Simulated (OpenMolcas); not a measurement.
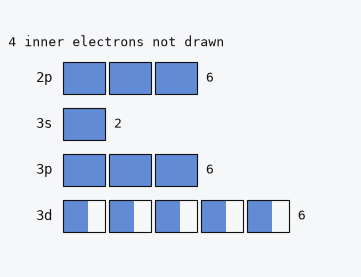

**Figure 1.** The outer shells of the leading configuration of the lowest level: a box for each of the 2l + 1 orbitals, shaded by the share of the shell that is filled, with the electron count at the right.

# Run report: Fe²⁺, multiconfigurational calculation (part 1 of 2)

- system: Fe²⁺, among 4 point charges of −1 e at 1.72 Å, square (D4h), whose field is part of the energies.
- method: state-averaged CASSCF, active space 6 electrons in the shell 3d, basis ANO-RCC-VTZP, DKH2 scalar Hamiltonian, spin-orbit coupling by RASSI with atomic mean-field integrals (OpenMolcas)

### Input
```
&GATEWAY
Coord
1

Fe 0.0 0.0 0.0
Basis=ANO-RCC-VTZP
Group=XYZ
NoMove
AngMom=0.0 0.0 0.0
AMFI
XField
2 Angstrom 0
1.720000 0.000000 0.000000 -1.000000
0.000000 1.720000 0.000000 -1.000000
&SEWARD
&RASSCF
FileOrb=start.orb
Symmetry=1
Spin=5
nActEl=6 0 0
Inactive=3 6
Ras2=5 0
CIRoot=5 5 1
SDav=5
CIMx=300
Iter=120 100
PrWF=0.3
OrbListing=Nothing
MaxOrb=0
>>> COPY $Project.JobIph JOB001
&RASSCF
FileOrb=start.orb
Symmetry=1
Spin=3
nActEl=6 0 0
Inactive=3 6
Ras2=5 0
CIRoot=45 45 1
SDav=45
CIMx=300
Iter=120 100
PrWF=0.3
OrbListing=Nothing
MaxOrb=0
>>> COPY $Project.JobIph JOB002
&RASSCF
FileOrb=start.orb
Symmetry=1
Spin=1
nActEl=6 0 0
Inactive=3 6
Ras2=5 0
CIRoot=50 50 1
SDav=50
CIMx=300
Iter=120 100
PrWF=0.3
OrbListing=Nothing
MaxOrb=0
>>> COPY $Project.JobIph JOB003
&RASSI
NrOfJobIphs=3 5 45 50
1 2 3 4 5
1 2 3 4 5 6 7 8 9 10 11 12 13 14 15 16 17 18 19 20 21 22 23 24 25 26 27
28 29 30 31 32 33 34 35 36 37 38 39 40 41 42 43 44 45
1 2 3 4 5 6 7 8 9 10 11 12 13 14 15 16 17 18 19 20 21 22 23 24 25 26 27
28 29 30 31 32 33 34 35 36 37 38 39 40 41 42 43 44 45 46 47 48 49 50
IphNames
JOB001
JOB002
JOB003
EJob
SpinOrbit
DIPRint=1.0
SOCoupling=1000.0
Subsets=2
Property=9
'ANGMOM' 1 'ANGMOM' 2 'ANGMOM' 3 'MLTPL  1' 1 'MLTPL  1' 2 'MLTPL  1' 3
'AMFI' 1 'AMFI' 2 'AMFI' 3
SOProperty=3
'ANGMOM' 1 'ANGMOM' 2 'ANGMOM' 3
```

The file start.orb holds starting orbitals from an earlier step. A driver script formed the levels outside the program, from RASSI's spin-orbit matrix and the active-space energies, averaged over the components of each term or state.

Run as:
```bash
OMP_NUM_THREADS=1 MOLCAS_MEM=1689 MOLCAS_PROJECT=a pymolcas a.inp > a.log  # once for each step of the input, in one work folder
```

### The program's output (extracts)
```
--- SEWARD ---
Basis set label: FE.ANO-RCC...6S5P3D2F1G.

      Electronic valence basis set:
      ------------------
      Associated Effective Charge  26.000000 au
      Associated Actual Charge     26.000000 au
      Nuclear Model: Point charge

      Shell  nPrim  nBasis  Cartesian Spherical Contaminant
         s      21       6        X
         p      15       5        X
         d      10       3                 X
         f       6       2                 X
         g       4       1                 X
                  Relativistic Douglas-Kroll-Hess integrals:
                    - DKH order of Hamiltonian: 2
                    - DKH order of Properties : 0
                  Atomic mean-field integrals
--- RASSCF ---
Wave function specifications:
      -----------------------------

      Number of closed shell electrons          18
      Number of electrons in active shells       6
      Max number of holes in RAS1 space          0
      Max nr of electrons in RAS3 space          0
      Number of inactive orbitals                9
      Number of active orbitals                  5
      Number of secondary orbitals              45
      Spin quantum number                      2.0
      State symmetry                             1
Orbital specifications:
      -----------------------

      Symmetry species                           1   2
                                                ag  au
      Frozen orbitals                            0   0
      Inactive orbitals                          3   6
      Active orbitals                            5   0
      RAS1 orbitals                              0   0
      RAS2 orbitals                              5   0
      RAS3 orbitals                              0   0
      Secondary orbitals                        22  23
      Deleted orbitals                           0   0
      Number of basis functions                 30  29
      Number of CSFs                             5
      Number of root(s) required                 5
      Iter CI   SX   CI       RASSCF       Energy    max ROT     max BLB   max BLB  Level Ln srch  Step   QN
          iter iter root      energy       change     param      element    value   shift minimum  type update
 Nr of preliminary CI iterations:   1
      Total energies have been shifted. Add                -1000.00 au
        1   1   12    0  -272.94641635    0.00E+00   1.04E-01*   8  16 1  2.10E-01*  0.37   0.00    SX    NO
        2   1   11    0  -272.99371012   -4.73E-02* -3.85E-02    6  12 2  1.31E-01*  0.53   0.00    SX    NO
        3   1   10    0  -273.00370829   -1.00E-02*  1.84E-02    4  10 2 -5.11E-02*  0.45   0.00    SX    NO
        4   1   10    0  -273.00628191   -2.57E-03* -1.63E-02    6  12 2  2.92E-02*  0.49   0.00    SX    NO
        5   1   10    0  -273.00709892   -8.17E-04*  8.40E-03    4  10 2 -1.52E-02*  0.47   0.80    QN   YES
        6   1    9    0  -273.00740452   -3.06E-04*  6.36E-03    6   9 1 -5.18E-03*  0.47   1.77    LS   YES
        7   1    9    0  -273.00747536   -7.08E-05* -7.35E-03    6  12 2  4.19E-03*  0.48   1.02    QN   YES
        8   1    9    0  -273.00752949   -5.41E-05* -2.93E-03    6  14 1 -1.49E-03*  0.48   1.39    QN   YES
        9   1    7    0  -273.00753504   -5.55E-06* -1.67E-04    8  16 1 -2.18E-04*  0.47   1.05    QN   YES
       10   1    7    0  -273.00753519   -1.46E-07* -8.65E-05    7  15 1  8.44E-05   0.47   1.52    LS   YES
       11   1    6    0  -273.00753520   -1.93E-08* -7.50E-05    7  15 1  3.14E-05   0.47   1.00    QN   YES
       12   1    5    0  -273.00753521   -5.31E-09   9.45E-06    8  16 1  9.42E-06   0.47   1.16    QN   YES
      Convergence after 12 iterations
       13   1    5    0  -273.00753521   -2.37E-10   9.45E-06    6  12 2  2.38E-06   0.47   1.16    QN   YES
      Natural orbitals and occupation numbers for root  1
      sym 1:   1.000000   1.000000   2.000000   1.000000   1.000000
      Natural orbitals and occupation numbers for root  2
      sym 1:   1.000000   1.000000   1.000000   2.000000   1.000000
      Natural orbitals and occupation numbers for root  3
      sym 1:   1.000000   2.000000   1.000000   1.000000   1.000000
::    RASSCF root number  1 Total energy:  -1273.03614255
::    RASSCF root number  2 Total energy:  -1273.02187940
::    RASSCF root number  3 Total energy:  -1273.02187940
::    RASSCF root number  4 Total energy:  -1272.99012812
::    RASSCF root number  5 Total energy:  -1272.96764658
--- RASSCF ---
Wave function specifications:
      -----------------------------

      Number of closed shell electrons          18
      Number of electrons in active shells       6
      Max number of holes in RAS1 space          0
      Max nr of electrons in RAS3 space          0
      Number of inactive orbitals                9
      Number of active orbitals                  5
      Number of secondary orbitals              45
      Spin quantum number                      1.0
      State symmetry                             1
Orbital specifications:
      -----------------------

      Symmetry species                           1   2
                                                ag  au
      Frozen orbitals                            0   0
      Inactive orbitals                          3   6
      Active orbitals                            5   0
      RAS1 orbitals                              0   0
      RAS2 orbitals                              5   0
      RAS3 orbitals                              0   0
      Secondary orbitals                        22  23
      Deleted orbitals                           0   0
      Number of basis functions                 30  29
      Number of CSFs                            45
      Number of root(s) required                45
      Iter CI   SX   CI       RASSCF       Energy    max ROT     max BLB   max BLB  Level Ln srch  Step   QN
          iter iter root      energy       change     param      element    value   shift minimum  type update
 Nr of preliminary CI iterations:   1
      Total energies have been shifted. Add                -1000.00 au
        1   1   10    0  -272.85253606    0.00E+00  -8.18E-03    8  16 1 -1.93E-02*  0.47   0.00    SX    NO
        2   1   10    0  -272.85327665   -7.41E-04*  1.60E-03    4  12 2 -1.69E-02*  0.44   0.00    SX    NO
        3   1    9    0  -272.85339492   -1.18E-04* -1.83E-03    6  10 2  4.20E-03*  0.45   0.00    SX    NO
        4   1    8    0  -272.85342230   -2.74E-05*  5.69E-04    4  12 2 -3.92E-03*  0.45   0.00    SX    NO
        5   1    8    0  -272.85343012   -7.82E-06* -4.90E-04    4  12 2  1.62E-03*  0.45   0.69    QN   YES
        6   1    7    0  -272.85343321   -3.10E-06*  5.14E-04    6   9 1 -3.21E-04*  0.45   1.21    QN   YES
        7   1    7    0  -272.85343373   -5.20E-07*  3.47E-04    6   9 1 -1.49E-04*  0.45   1.68    LS   YES
        8   1    7    0  -272.85343384   -1.01E-07*  1.13E-04    5  11 2 -2.26E-04*  0.45   1.00    QN   YES
        9   1    6    0  -272.85343392   -8.13E-08* -4.38E-05    7  15 1  5.03E-05   0.45   1.40    QN   YES
       10   1    5    0  -272.85343393   -8.60E-09  -3.46E-06    4  12 2  1.10E-05   0.45   1.05    QN   YES
      Convergence after 10 iterations
       11   1    5    0  -272.85343393   -1.64E-10  -3.46E-06    4  12 2  3.48E-06   0.45   1.05    QN   YES
      Natural orbitals and occupation numbers for root  1
      sym 1:   1.948460   0.200959   1.000931   1.848719   1.000931
      Natural orbitals and occupation numbers for root  2
      sym 1:   1.760668   1.172712   1.694823   1.115977   0.255820
      Natural orbitals and occupation numbers for root  3
      sym 1:   1.115977   1.172712   1.760668   1.694823   0.255820
::    RASSCF root number  1 Total energy:  -1272.93502719
::    RASSCF root number  2 Total energy:  -1272.93263614
::    RASSCF root number  3 Total energy:  -1272.93263614
::    RASSCF root number  4 Total energy:  -1272.92889550
::    RASSCF root number  5 Total energy:  -1272.92503713
::    RASSCF root number  6 Total energy:  -1272.92441627
::    RASSCF root number  7 Total energy:  -1272.92441627
::    RASSCF root number  8 Total energy:  -1272.91696128
::    RASSCF root number  9 Total energy:  -1272.91206429
::    RASSCF root number 10 Total energy:  -1272.91206429
::    RASSCF root number 11 Total energy:  -1272.91161189
::    RASSCF root number 12 Total energy:  -1272.91040092
::    RASSCF root number 13 Total energy:  -1272.90895697
::    RASSCF root number 14 Total energy:  -1272.90895697
::    RASSCF root number 15 Total energy:  -1272.90868634
::    RASSCF root number 16 Total energy:  -1272.90345925
::    RASSCF root number 17 Total energy:  -1272.90345925
::    RASSCF root number 18 Total energy:  -1272.89711461
::    RASSCF root number 19 Total energy:  -1272.89600243
::    RASSCF root number 20 Total energy:  -1272.88787782
::    RASSCF root number 21 Total energy:  -1272.88787782
::    RASSCF root number 22 Total energy:  -1272.88332919
::    RASSCF root number 23 Total energy:  -1272.87858102
::    RASSCF root number 24 Total energy:  -1272.87858102
::    RASSCF root number 25 Total energy:  -1272.87522684
::    RASSCF root number 26 Total energy:  -1272.86421300
::    RASSCF root number 27 Total energy:  -1272.86160708
::    RASSCF root number 28 Total energy:  -1272.86160708
::    RASSCF root number 29 Total energy:  -1272.85966421
::    RASSCF root number 30 Total energy:  -1272.85801243
--- RASSCF ---
Wave function specifications:
      -----------------------------

      Number of closed shell electrons          18
      Number of electrons in active shells       6
      Max number of holes in RAS1 space          0
      Max nr of electrons in RAS3 space          0
      Number of inactive orbitals                9
      Number of active orbitals                  5
      Number of secondary orbitals              45
      Spin quantum number                      0.0
      State symmetry                             1
Orbital specifications:
      -----------------------

      Symmetry species                           1   2
                                                ag  au
      Frozen orbitals                            0   0
      Inactive orbitals                          3   6
      Active orbitals                            5   0
      RAS1 orbitals                              0   0
      RAS2 orbitals                              5   0
      RAS3 orbitals                              0   0
      Secondary orbitals                        22  23
      Deleted orbitals                           0   0
      Number of basis functions                 30  29
      Number of CSFs                            50
      Number of root(s) required                50
      Iter CI   SX   CI       RASSCF       Energy    max ROT     max BLB   max BLB  Level Ln srch  Step   QN
          iter iter root      energy       change     param      element    value   shift minimum  type update
 Nr of preliminary CI iterations:   1
      Total energies have been shifted. Add                -1000.00 au
        1   1   10    0  -272.77683681    0.00E+00   4.31E-03    5  12 1 -7.55E-03*  0.44   0.00    SX    NO
        2   1    9    0  -272.77702504   -1.88E-04* -7.99E-04    4  12 2 -8.71E-03*  0.42   0.00    SX    NO
        3   1    9    0  -272.77705590   -3.09E-05* -8.50E-04    4  12 2  2.41E-03*  0.43   0.00    SX    NO
        4   1    8    0  -272.77706352   -7.62E-06*  3.45E-04    4  12 2 -2.17E-03*  0.43   0.00    SX    NO
        5   1    8    0  -272.77706583   -2.31E-06* -1.86E-04    4  12 2  9.78E-04*  0.43   0.67    QN   YES
        6   1    7    0  -272.77706684   -1.01E-06*  1.75E-04    7   9 1 -1.18E-04*  0.43   1.13    QN   YES
        7   1    7    0  -272.77706696   -1.17E-07*  1.52E-04    7   9 1 -6.04E-05   0.43   1.86    LS   YES
        8   1    7    0  -272.77706699   -3.21E-08*  3.94E-05    4  12 2 -1.04E-04*  0.43   1.00    QN   YES
        9   1    5    0  -272.77706701   -1.84E-08* -1.35E-05    6  13 1  2.18E-05   0.43   1.33    QN   YES
       10   1    5    0  -272.77706701   -1.56E-09   1.75E-06    4  12 2  5.26E-06   0.43   1.06    QN   YES
      Convergence after 10 iterations
       11   1    5    0  -272.77706701   -4.07E-11   1.75E-06    4  12 2  1.65E-06   0.43   1.06    QN   YES
      Natural orbitals and occupation numbers for root  1
      sym 1:   1.499378   0.520037   1.008333   1.963919   1.008333
      Natural orbitals and occupation numbers for root  2
      sym 1:   1.361715   0.645502   1.004504   1.983775   1.004504
      Natural orbitals and occupation numbers for root  3
      sym 1:   1.037749   0.298171   1.768643   1.730548   1.164889
::    RASSCF root number  1 Total energy:  -1272.88815293
::    RASSCF root number  2 Total energy:  -1272.88717137
::    RASSCF root number  3 Total energy:  -1272.88013023
::    RASSCF root number  4 Total energy:  -1272.88013023
::    RASSCF root number  5 Total energy:  -1272.87750319
::    RASSCF root number  6 Total energy:  -1272.86914957
::    RASSCF root number  7 Total energy:  -1272.86914957
::    RASSCF root number  8 Total energy:  -1272.86894169
::    RASSCF root number  9 Total energy:  -1272.86676963
::    RASSCF root number 10 Total energy:  -1272.86464506
::    RASSCF root number 11 Total energy:  -1272.86315797
::    RASSCF root number 12 Total energy:  -1272.86288233
::    RASSCF root number 13 Total energy:  -1272.86288233
::    RASSCF root number 14 Total energy:  -1272.85063556
::    RASSCF root number 15 Total energy:  -1272.85050716
::    RASSCF root number 16 Total energy:  -1272.84931201
::    RASSCF root number 17 Total energy:  -1272.84931201
::    RASSCF root number 18 Total energy:  -1272.84075488
::    RASSCF root number 19 Total energy:  -1272.83971644
::    RASSCF root number 20 Total energy:  -1272.83877084
::    RASSCF root number 21 Total energy:  -1272.83541755
::    RASSCF root number 22 Total energy:  -1272.83541755
::    RASSCF root number 23 Total energy:  -1272.83393066
::    RASSCF root number 24 Total energy:  -1272.82811651
::    RASSCF root number 25 Total energy:  -1272.82789201
::    RASSCF root number 26 Total energy:  -1272.81143610
::    RASSCF root number 27 Total energy:  -1272.81143610
::    RASSCF root number 28 Total energy:  -1272.80790794
::    RASSCF root number 29 Total energy:  -1272.80790794
::    RASSCF root number 30 Total energy:  -1272.78033426
```

(Continued in part 2.) Outcome of the run: converged.

Cost: the OpenMolcas run behind this took 41 s (wall time) on one thread (processor not recorded).
